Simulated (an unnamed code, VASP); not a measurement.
# SbAs: VASP beside the unnamed code, part 2 of 2

Wanted: the spread between two codes on one cell, functional and k mesh.  The cell comes out of the VASP series on this material, whose earlier steps may have relaxed, scaled or displaced it; both programs get it as it stands.

VASP 6.6.1 and the unnamed code.

So far. Step 3 (VASP: band structure, LDA): The run ends at a pressure of -5.25 GPa.

### 7. VASP: band structure, LDA, spin-orbit coupling

Level of this step: LDA, spin-orbit coupling; plane waves and PAW (Sb, As) (VASP).

The same cell, functional (in two slightly different forms), mesh and smearing now go to VASP, with its own data sets and cutoff.

Input file INCAR:

```
SYSTEM = SbAs
PREC = Accurate
ENCUT = 400
EDIFF = 1E-06
NELM = 100
ISMEAR = 0
SIGMA = 0.02
LREAL = .FALSE.
ALGO = Normal
GGA = CA
LNONCOLLINEAR = .TRUE.
MAGMOM = 0 0 0 0 0 0
NBANDS = 22
GGA_COMPAT = .FALSE.
LASPH = .TRUE.
LSORBIT = .TRUE.
LORBIT = 11
LWAVE = .FALSE.
LCHARG = .FALSE.
KPAR = 4
ISIF = 2
```

Input file POSCAR:

```
SbAs
1.0
    2.0127501600      1.1620618460      3.6123330000
   -2.0127501600      1.1620618460      3.6123330000
    0.0000000000     -2.3241236930      3.6123330000
Sb As
1 1
Direct
    0.5000000000      0.5000000000      0.5000000000
    0.0000000000      0.0000000000      0.0000000000
```

Input file KPOINTS:

```
Automatic mesh
0
Gamma
8 8 8
0 0 0
```

Input file KPOINTS_OPT:

```
Line mode
16
Line-mode
Reciprocal
  0.00000000   0.00000000   0.00000000 GAMMA
  0.50000000   0.00000000   0.00000000 L

  0.50000000   0.00000000   0.00000000 L
  0.50000000   0.23565754  -0.23565754 B1

  0.76434246   0.50000000   0.23565754 B
  0.50000000   0.50000000   0.50000000 Z

  0.50000000   0.50000000   0.50000000 Z
  0.00000000   0.00000000   0.00000000 GAMMA

  0.00000000   0.00000000   0.00000000 GAMMA
  0.36782877   0.00000000  -0.36782877 X

  0.63217123   0.36782877   0.00000000 Q
  0.50000000   0.50000000   0.00000000 F

  0.50000000   0.50000000   0.00000000 F
  0.63217123   0.63217123   0.23565754 P1

  0.63217123   0.63217123   0.23565754 P1
  0.50000000   0.50000000   0.50000000 Z

  0.50000000   0.00000000   0.00000000 L
  0.76434246   0.36782877   0.36782877 P
```

Potentials, in the order of the species: Sb and As (LDA family, release 64).

Command:

```console
> mpirun -np 4 vasp_ncl
```

Numbers of over 12 decimals in the logs are rounded to 6 here.

The program printed:

```text
[... set-up lines as in an earlier step ...]
 entering main loop
       N       E                     dE             d eps       ncg     rms          rms(c)
DAV:   1     0.287636414341E+02    0.28764E+02   -0.30528E+03  2860   0.602E+02
DAV:   2    -0.796970093801E+01   -0.36733E+02   -0.35167E+02  3916   0.115E+02
DAV:   3    -0.102014067881E+02   -0.22317E+01   -0.21862E+01  3500   0.287E+01
DAV:   4    -0.102226001468E+02   -0.21193E-01   -0.21183E-01  3300   0.326E+00
[...]
DAV:  10    -0.101453597358E+02    0.18583E-04   -0.74495E-05  3084   0.436E-02    0.287E-02
DAV:  11    -0.101453597224E+02    0.13353E-07   -0.12218E-05  3052   0.227E-02    0.179E-03
DAV:  12    -0.101453597757E+02   -0.53336E-07   -0.60445E-07  2440   0.534E-03
   1 F= -.10145360E+02 E0= -.10145303E+02  d E =-.113385E-03  mag=     0.0000     0.0000     0.0000
 Start KPOINTS_OPT (optional k-point list driver)
k-point batch [1-65\144]
       N       E                     dE             ncg
DAV:   1     0.334016816527E+04   -0.83652E+04     2860
DAV:   2     0.972944783937E+03   -0.23672E+04     3920
DAV:   3     0.807951088746E+03   -0.16499E+03     3580
DAV:   4     0.806240862854E+03   -0.17102E+01     3276
DAV:   5     0.806226251886E+03   -0.14611E-01     3278
DAV:   6     0.806225970172E+03   -0.28171E-03     3322
DAV:   7     0.806225962358E+03   -0.78140E-05     3146
DAV:   8     0.806225962129E+03   -0.22877E-06     2332
[...]
k-point batch [131-144\144]
       N       E                     dE             ncg
DAV:   1     0.148725411966E+05   -0.33907E+04      616
DAV:   2     0.143905024870E+05   -0.48204E+03      912
DAV:   3     0.143633739779E+05   -0.27129E+02      754
DAV:   4     0.143631466342E+05   -0.22734E+00      694
DAV:   5     0.143631441347E+05   -0.24995E-02      730
DAV:   6     0.143631440838E+05   -0.50872E-04      706
DAV:   7     0.143631440825E+05   -0.12980E-05      678
DAV:   8     0.143631440825E+05   -0.33324E-07      476
```

Hardware: 4 MPI ranks of Intel Xeon Platinum 8259CL at 2.50GHz (Skylake/Cascade Lake), shared host.

From OUTCAR (step 7):

```text
  Total       -1.2166911     -1.2166911     -2.5848547      0.0000000      0.0000000      0.0000000
  in kB      -38.4532260    -38.4532260    -81.6937004      0.0000000      0.0000000      0.0000000
  external PRESSURE =     -52.8667175 kB  Pullay stress =       0.0000000 kB

 POSITION                                       TOTAL-FORCE (eV/Angst)
 -----------------------------------------------------------------------------------
      0.00000     -0.00000      5.41850         0.000000     -0.000000     -0.000000
      0.00000      0.00000      0.00000        -0.000000      0.000000      0.000000
 -----------------------------------------------------------------------------------
    total drift:                                0.000000      0.000000      0.000000

  FREE ENERGIE OF THE ION-ELECTRON SYSTEM (eV)
  ---------------------------------------------------
  free  energy   TOTEN  =       -10.1453597757 eV

  energy  without entropy=      -10.1452463903  energy(sigma->0) =      -10.14530308

 magnetization (x)
# of ion       s       p       d       tot
------------------------------------------
    1        0.000   0.000   0.000   0.000
    2       -0.000  -0.000   0.000  -0.000
--------------------------------------------------
tot          0.000  -0.000   0.000   0.000

 magnetization (y)
# of ion       s       p       d       tot
------------------------------------------
    1        0.000  -0.000   0.000   0.000
    2        0.000   0.000   0.000   0.000
--------------------------------------------------
tot          0.000  -0.000   0.000   0.000

 magnetization (z)
# of ion       s       p       d       tot
------------------------------------------
    1        0.000   0.000   0.000   0.000
    2        0.000   0.000   0.000   0.000
--------------------------------------------------
tot          0.000   0.000   0.000   0.000

[... 1 part as in an earlier step ...]

[... 2 further parts left out ...]
[key lines of the parts left out:]
E-fermi :   6.2963
```

The run ends at a pressure of -5.29 GPa.

### 8. Differences

What differs besides the data sets and the points named for the pairs above, as far as they apply: spin-orbit coupling enters by fully relativistic files in the unnamed code and inside the spheres in VASP; the data sets hold 30 valence electrons in the unnamed code (fully relativistic PAW (standard-fr) files) and 10 in VASP. Total energies have different zeros and are not compared.

The two programs side by side:

| quantity | unnamed code | VASP | difference |
| --- | --- | --- | --- |
| pressure (GPa) | -5.41 | -5.29 | -0.13 |

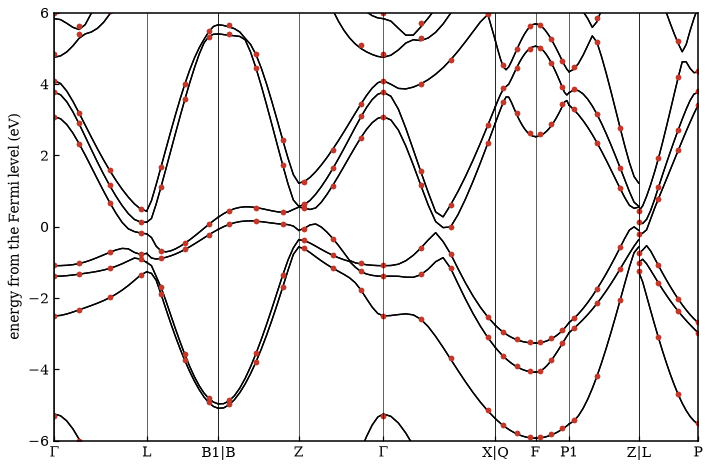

Bands from VASP (lines) and levels from the unnamed code (dots). Dots without a line are higher empty bands that the VASP plot leaves out.

Levels from 3 eV below to 2 eV above the Fermi level differ by 8 meV r.m.s. and 16 meV at most; each VASP level is matched to the nearest of the unnamed code, which flatters the figure a little. The unnamed code's pressure holds a Pulay correction of 0.04 GPa; VASP's holds none.

### 9. Summary of results

| Item | Value |
| --- | --- |
| r.m.s. difference of levels near the Fermi level (band structure, LDA) | 8.0 meV |
| r.m.s. difference of levels near the Fermi level (band structure, LDA, spin-orbit coupling) | 8.3 meV |

In words: The r.m.s. difference of levels near the Fermi level is 8.3 meV (band structure, LDA, spin-orbit coupling), within the 80 meV picked in this series as the mark of a large difference. For band structure, LDA: no further run halves the r.m.s. difference of levels near the Fermi level; only the unnamed code's side was varied. The all-electron run, which needs no data set, lies 7.3 meV from VASP, against 8.0 for the unnamed code's PAW result. Differences of this kind measure data sets and numerical settings, not the functional's error against experiment.

[Lines on the potential files, build, host, timing and source positions are cut from VASP's logs without a mark.]

[Logs are printed without paths, hosts, clocks, repeated set-up lines and the standing remarks that a program may print on its own settings, such as how far it seeks lower states.]

[Hosts, paths, dates, database ids (printed as entryN), source tags and the programs' standing remarks are cut or masked in the printed files.]
